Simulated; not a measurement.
# CdSe: one crystal, several gaps

CdSe in the cubic space group F4̄3m; a = 6.008 Å. Every run used the same cell, in the unnamed code. It was relaxed with LDA.

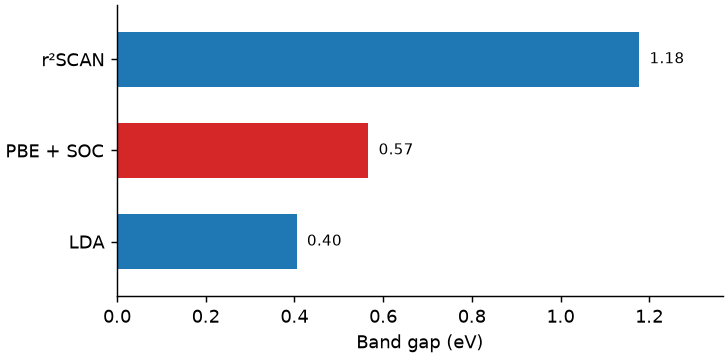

LDA gives the smallest gap, 0.40 eV, and r²SCAN the largest, 1.18 eV. All place the band edges at Γ, so the gap is direct. CdSe usually takes another structure.

Unless a measurement is named, the values are calculated.

Measured cost of this study's runs, whether or not they are used above (LDA, CdSe, 2 atoms), all on 2 threads of Arm Neoverse V2, shared host:

| program | run | k-mesh | cutoff | dense mesh | runs | wall time |
| --- | --- | --- | --- | --- | --- | --- |
| unnamed code | SCF | 6×6×6 | 420 eV | – | 1 | 0.74 s |
| unnamed code | cell relaxation | 10×10×10 | 420 eV | – | 2 | 4.6 to 12 s each |
| unnamed code | SCF, dense-mesh levels and bands, from a saved state | 10×10×10 | 420 eV | 20×20×20 | 1 | 11 s |
| unnamed code | SCF and states at listed k-points, from a saved state | 10×10×10 | 420 eV | – | 1 | 5.4 s |
| BoltzTraP2 | BoltzTraP2 interpolation and integration | – | – | 20×20×20 | 1 | 4.2 s |
| unnamed code | SCF and states at listed k-points | 8×8×8 | 420 eV | – | 4 | 1.8 to 3.5 s each |
| unnamed code | relaxation of atoms and states at listed k-points | 8×8×8 | 420 eV | – | 2 | 9.2 to 10 s each |
| unnamed code | DFPT phonons | 10×10×10 | 420 eV | – | 1 | 65 s |
